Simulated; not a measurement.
# Band structure of MoS₂

MoS₂ (space group P6̄m2, No. 187); a = 3.141 Å and c = 17.337 Å. The bands below were calculated with the r²SCAN functional (a plane-wave cutoff of 500 eV and 12 × 12 × 2 k-points). Dots are the computed points. Zero is the top of the valence band.

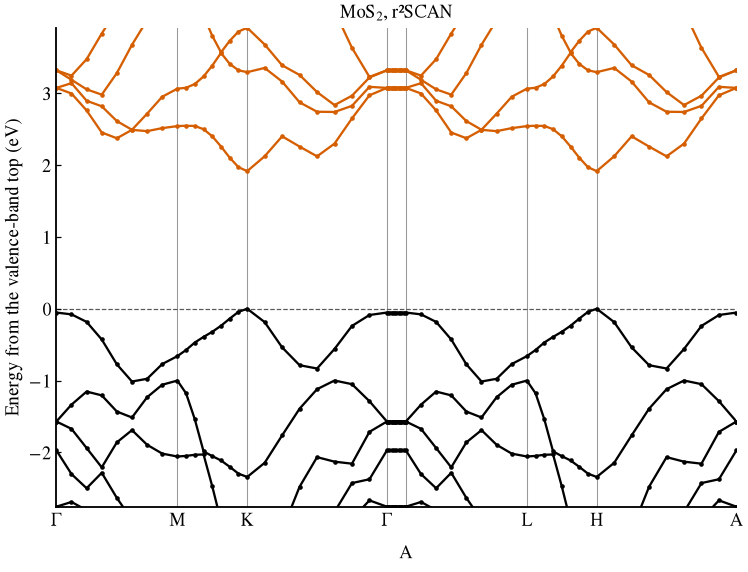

## Exercises

1. Where on the path does the valence band peak?
2. Where is the bottom of the conduction band?
3. Is the gap on this path direct, and how large is it?

## Answers

1. At K and H.
2. At K and H.
3. Direct, 1.92 eV.

The run leaves out spin–orbit coupling, which splits some of these bands by up to a few tenths of an eV.

What the underlying runs cost (r2SCAN, MoS2, 3 atoms, k-mesh 12×12×2, cutoff 500 eV), all on 2 threads of Arm Neoverse V2, shared host:

| run | dense mesh | wall time |
| --- | --- | --- |
| SCF | – | 9.3 s |
| SCF, dense-mesh levels and bands, from a saved state | 18×18×4 | 35 s |
